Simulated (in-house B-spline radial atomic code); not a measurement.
# Xe²¹⁺: binding energies from hole states, part 2 of 2

Wanted: ΔSCF binding energies of Xe²¹⁺.

Calculated with an in-house B-spline radial atomic code; Dirac-Coulomb Hartree-Fock. Wanted: ΔSCF binding energies of Xe²¹⁺.

## (7) The 3p1/2 hole

Settings, as recorded:

```ini
Z = 54
electrons = 32.0
configuration = 1s2 2s2 2p6 3s2 3p-1 3p+4 3d10 4s2 4p3
hamiltonian = dirac
method = hf
spin_polarised = False
nucleus = fermi
rms_radius = 4.7859
mass_number = 132
atomic_mass = 131.90415508346
speed_of_light = 137.035999084
```

Result record:

```text
{
  "status": "converged",
  "iterations": 13,
  "energy [hartree]": {"total": -7197.43637649, "kinetic": 7655.32131961, "nuclear": -16682.7638497, "coulomb": 1986.38935838, "exact_exchange": -156.383204815},
  "breit [hartree]": {"gaunt": 6.25633, "retardation": -0.639091, "frequency_dependence": -0.06467902},
  "qed [hartree]": {"self_energy": 4.398582, "uehling": -0.6097954, "wichmann_kroll": 0.0144281},
  "recoil [hartree]": 0.0204905,
  "total_with_corrections [hartree]": -7188.06011169,
  "orbitals [hartree, bohr; first row names the columns]": [
    ["name", "occ", "eps", "<r>"],
    ["1s1/2", 2.0, -1303.6307, 0.026647],
    ["2s1/2", 2.0, -228.011, 0.11378],
    ["2p1/2", 2.0, -215.22821, 0.096233],
    ["2p3/2", 4.0, -203.36394, 0.10179],
    ["3s1/2", 2.0, -66.53575, 0.29972],
    ["3p1/2", 1.0, -58.435142, 0.27362],
    ["3p3/2", 4.0, -58.989426, 0.30038],
    ["3d3/2", 4.0, -49.806295, 0.27013],
    ["3d5/2", 6.0, -49.500785, 0.27354],
    ["4s1/2", 2.0, -28.112934, 0.63791],
    ["4p1/2", 1.0, -29.350438, 0.66011],
    ["4p3/2", 2.0, -25.482024, 0.66113]
  ],
  "sum_r [bohr^k]": {"-1": 308.9446, "1": 8.934983, "2": 4.059618},
  "energy_minus_base [hartree]": 58.6057222,
  "energy_minus_base_with_corrections [hartree]": 58.5230117
}
```

It took 0.66 s on 1 thread, shared host.

## (8) The 3p3/2 hole

The settings differ from step 7 so:

```diff
@@ -2,3 +2,3 @@
 electrons = 32.0
-configuration = 1s2 2s2 2p6 3s2 3p-1 3p+4 3d10 4s2 4p3
+configuration = 1s2 2s2 2p6 3s2 3p-2 3p+3 3d10 4s2 4p3
 hamiltonian = dirac
```

Result record:

```text
{
  "status": "converged",
  "iterations": 9,
  "energy [hartree]": {"total": -7199.76266843, "kinetic": 7662.92036293, "nuclear": -16694.4908405, "coulomb": 1988.45634539, "exact_exchange": -156.648536252},
  "breit [hartree]": {"gaunt": 6.286785, "retardation": -0.6390682, "frequency_dependence": -0.06191383},
  "qed [hartree]": {"self_energy": 4.394599, "uehling": -0.6100263, "wichmann_kroll": 0.01443412},
  "recoil [hartree]": 0.02046122,
  "total_with_corrections [hartree]": -7190.35739696,
  "orbitals [hartree, bohr; first row names the columns]": [
    ["name", "occ", "eps", "<r>"],
    ["1s1/2", 2.0, -1303.4572, 0.026647],
    ["2s1/2", 2.0, -227.92093, 0.11379],
    ["2p1/2", 2.0, -215.29437, 0.09609],
    ["2p3/2", 4.0, -203.19299, 0.10192],
    ["3s1/2", 2.0, -66.497821, 0.29976],
    ["3p1/2", 2.0, -61.385191, 0.28991],
    ["3p3/2", 3.0, -59.00232, 0.29962],
    ["3d3/2", 4.0, -49.950221, 0.27033],
    ["3d5/2", 6.0, -49.335976, 0.27363],
    ["4s1/2", 2.0, -28.105929, 0.6381],
    ["4p1/2", 1.0, -26.131113, 0.64488],
    ["4p3/2", 2.0, -25.452619, 0.66267]
  ],
  "sum_r [bohr^k]": {"-1": 309.1618, "1": 8.9285, "2": 4.057004},
  "energy_minus_base [hartree]": 56.2794303,
  "energy_minus_base_with_corrections [hartree]": 56.2257264
}
```

It took 0.4 s on 1 thread, shared host.

## (9) The 3d3/2 hole

The settings differ from step 8 so:

```diff
@@ -2,3 +2,3 @@
 electrons = 32.0
-configuration = 1s2 2s2 2p6 3s2 3p-2 3p+3 3d10 4s2 4p3
+configuration = 1s2 2s2 2p6 3s2 3p6 3d-3 3d+6 4s2 4p3
 hamiltonian = dirac
```

Result record:

```text
{
  "status": "converged",
  "iterations": 9,
  "energy [hartree]": {"total": -7208.95452218, "kinetic": 7672.51561862, "nuclear": -16708.6389463, "coulomb": 1984.455002, "exact_exchange": -157.28619651},
  "breit [hartree]": {"gaunt": 6.316233, "retardation": -0.6465495, "frequency_dependence": -0.06453005},
  "qed [hartree]": {"self_energy": 4.400228, "uehling": -0.6100169, "wichmann_kroll": 0.01443444},
  "recoil [hartree]": 0.02052942,
  "total_with_corrections [hartree]": -7199.52419395,
  "orbitals [hartree, bohr; first row names the columns]": [
    ["name", "occ", "eps", "<r>"],
    ["1s1/2", 2.0, -1303.3209, 0.026651],
    ["2s1/2", 2.0, -228.15273, 0.1138],
    ["2p1/2", 2.0, -215.3721, 0.096065],
    ["2p3/2", 4.0, -203.47897, 0.10183],
    ["3s1/2", 2.0, -66.790697, 0.29935],
    ["3p1/2", 2.0, -61.346032, 0.28978],
    ["3p3/2", 4.0, -59.096362, 0.30012],
    ["3d3/2", 3.0, -50.109493, 0.26974],
    ["3d5/2", 6.0, -49.629803, 0.27303],
    ["4s1/2", 2.0, -28.136154, 0.63752],
    ["4p1/2", 1.0, -26.140051, 0.64457],
    ["4p3/2", 2.0, -25.499857, 0.66062]
  ],
  "sum_r [bohr^k]": {"-1": 309.4238, "1": 8.947306, "2": 4.064961},
  "energy_minus_base [hartree]": 47.0875765,
  "energy_minus_base_with_corrections [hartree]": 47.0589294
}
```

It took 0.39 s on 1 thread, shared host.

## (10) The 3d5/2 hole

The settings differ from step 9 so:

```diff
@@ -2,3 +2,3 @@
 electrons = 32.0
-configuration = 1s2 2s2 2p6 3s2 3p6 3d-3 3d+6 4s2 4p3
+configuration = 1s2 2s2 2p6 3s2 3p6 3d-4 3d+5 4s2 4p3
 hamiltonian = dirac
```

Result record:

```text
{
  "status": "converged",
  "iterations": 9,
  "energy [hartree]": {"total": -7209.45184209, "kinetic": 7674.00731858, "nuclear": -16711.2644635, "coulomb": 1985.13396776, "exact_exchange": -157.328664921},
  "breit [hartree]": {"gaunt": 6.329718, "retardation": -0.646584, "frequency_dependence": -0.06429328},
  "qed [hartree]": {"self_energy": 4.39874, "uehling": -0.6100071, "wichmann_kroll": 0.01443421},
  "recoil [hartree]": 0.0205274,
  "total_with_corrections [hartree]": -7200.00930647,
  "orbitals [hartree, bohr; first row names the columns]": [
    ["name", "occ", "eps", "<r>"],
    ["1s1/2", 2.0, -1303.2711, 0.026651],
    ["2s1/2", 2.0, -228.11484, 0.11381],
    ["2p1/2", 2.0, -215.45747, 0.096132],
    ["2p3/2", 4.0, -203.36972, 0.1018],
    ["3s1/2", 2.0, -66.779079, 0.29938],
    ["3p1/2", 2.0, -61.545763, 0.28956],
    ["3p3/2", 4.0, -58.984228, 0.30031],
    ["3d3/2", 4.0, -50.1329, 0.26974],
    ["3d5/2", 5.0, -49.592427, 0.27313],
    ["4s1/2", 2.0, -28.13374, 0.63757],
    ["4p1/2", 1.0, -26.152907, 0.64437],
    ["4p3/2", 2.0, -25.490022, 0.66081]
  ],
  "sum_r [bohr^k]": {"-1": 309.4724, "1": 8.945211, "2": 4.064036},
  "energy_minus_base [hartree]": 46.5902566,
  "energy_minus_base_with_corrections [hartree]": 46.5738169
}
```

Wall time 0.39 s (1 thread, shared host).

## (11) The 4s hole

The settings differ from step 10 so:

```diff
@@ -2,3 +2,3 @@
 electrons = 32.0
-configuration = 1s2 2s2 2p6 3s2 3p6 3d-4 3d+5 4s2 4p3
+configuration = 1s2 2s2 2p6 3s2 3p6 3d10 4s1 4p3
 hamiltonian = dirac
```

Result record:

```text
{
  "status": "converged",
  "iterations": 9,
  "energy [hartree]": {"total": -7229.55939851, "kinetic": 7691.28432546, "nuclear": -16784.9162558, "coulomb": 2024.3343835, "exact_exchange": -160.261851651},
  "breit [hartree]": {"gaunt": 6.337114, "retardation": -0.6484851, "frequency_dependence": -0.06437954},
  "qed [hartree]": {"self_energy": 4.383135, "uehling": -0.6079635, "wichmann_kroll": 0.01438639},
  "recoil [hartree]": 0.02045196,
  "total_with_corrections [hartree]": -7220.12513881,
  "orbitals [hartree, bohr; first row names the columns]": [
    ["name", "occ", "eps", "<r>"],
    ["1s1/2", 2.0, -1301.7083, 0.02665],
    ["2s1/2", 2.0, -226.46534, 0.11388],
    ["2p1/2", 2.0, -213.77731, 0.096159],
    ["2p3/2", 4.0, -201.77144, 0.10188],
    ["3s1/2", 2.0, -65.731314, 0.30148],
    ["3p1/2", 2.0, -60.446563, 0.29152],
    ["3p3/2", 4.0, -58.044197, 0.30224],
    ["3d3/2", 4.0, -48.927445, 0.27251],
    ["3d5/2", 6.0, -48.421479, 0.27593],
    ["4s1/2", 1.0, -27.857012, 0.64287],
    ["4p1/2", 1.0, -25.714861, 0.65173],
    ["4p3/2", 2.0, -25.078078, 0.66836]
  ],
  "sum_r [bohr^k]": {"-1": 310.8363, "1": 8.652754, "2": 3.767166},
  "energy_minus_base [hartree]": 26.4827002,
  "energy_minus_base_with_corrections [hartree]": 26.4579845
}
```

Run time: 0.39 s. Hardware: 1 thread, shared host.

## (12) The 4p hole

The settings differ from step 11 so:

```diff
@@ -2,3 +2,3 @@
 electrons = 32.0
-configuration = 1s2 2s2 2p6 3s2 3p6 3d10 4s1 4p3
+configuration = 1s2 2s2 2p6 3s2 3p6 3d10 4s2 4p2
 hamiltonian = dirac
```

Result record:

```text
{
  "status": "converged",
  "iterations": 9,
  "energy [hartree]": {"total": -7231.94864994, "kinetic": 7694.87805143, "nuclear": -16791.6599984, "coulomb": 2026.05596681, "exact_exchange": -161.222669758},
  "breit [hartree]": {"gaunt": 6.332203, "retardation": -0.6466454, "frequency_dependence": -0.06384002},
  "qed [hartree]": {"self_energy": 4.395857, "uehling": -0.6096922, "wichmann_kroll": 0.01442656},
  "recoil [hartree]": 0.02050133,
  "total_with_corrections [hartree]": -7222.50584062,
  "orbitals [hartree, bohr; first row names the columns]": [
    ["name", "occ", "eps", "<r>"],
    ["1s1/2", 2.0, -1301.7023, 0.026649],
    ["2s1/2", 2.0, -226.46323, 0.11385],
    ["2p1/2", 2.0, -213.75239, 0.096159],
    ["2p3/2", 4.0, -201.74574, 0.10188],
    ["3s1/2", 2.0, -65.736247, 0.30101],
    ["3p1/2", 2.0, -60.406898, 0.29156],
    ["3p3/2", 4.0, -58.004916, 0.3023],
    ["3d3/2", 4.0, -48.892555, 0.27253],
    ["3d5/2", 6.0, -48.386706, 0.27595],
    ["4s1/2", 2.0, -27.679691, 0.64389],
    ["4p1/2", 0.66667, -25.793247, 0.65148],
    ["4p3/2", 1.3333, -25.158973, 0.6679]
  ],
  "sum_r [bohr^k]": {"-1": 310.9612, "1": 8.633595, "2": 3.736208},
  "energy_minus_base [hartree]": 24.0934488,
  "energy_minus_base_with_corrections [hartree]": 24.0772827
}
```

Wall time 0.4 s (1 thread, shared host).

## (13) Binding energies

This closing draws on all 2 parts.

| hole | ΔSCF (eV) | with Breit, QED, recoil (eV) | −ε of the parent (eV) | −ε less ΔSCF (eV) |
| --- | --- | --- | --- | --- |
| 1s | 35320.0 | 35196.3 | 35371.5 | 51.51 |
| 2s | 6094.40 | 6081.04 | 6115.85 | 21.45 |
| 2p1/2 | 5744.09 | 5731.07 | 5769.61 | 25.52 |
| 2p3/2 | 5419.51 | 5410.49 | 5443.05 | 23.54 |
| 3s | 1741.73 | 1739.23 | 1746.19 | 4.46 |
| 3p1/2 | 1594.74 | 1592.49 | 1601.23 | 6.48 |
| 3p3/2 | 1531.44 | 1529.98 | 1536.05 | 4.61 |
| 3d3/2 | 1281.32 | 1280.54 | 1287.18 | 5.86 |
| 3d5/2 | 1267.79 | 1267.34 | 1273.48 | 5.69 |
| 4s | 720.63 | 719.96 | 721.07 | 0.44 |
| 4p | 655.62 | 655.18 | - | - |

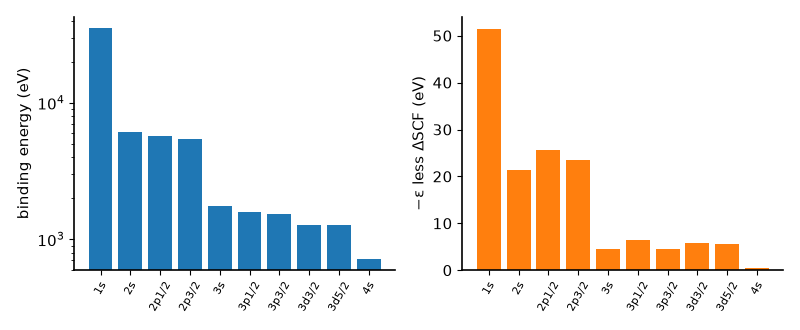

Binding energies (left) and their distance from the parent's orbital energies (right).

What this shows: Relaxation of the remaining electrons brings each binding energy under −ε, by 51.5 eV for 1s and 0.44 eV for 4s. The spin-orbit splitting of the 2p hole is 320.58 eV with those corrections. Two partly filled shells share a symmetry and can mix in the average, which may lower the energy, in these hole states: 2p1/2; 2p3/2; 3p1/2; 3p3/2. A dash stands where an open shell is averaged over j, so that no single parent level belongs to the hole. Values are for the free ion, measured from the vacuum level.
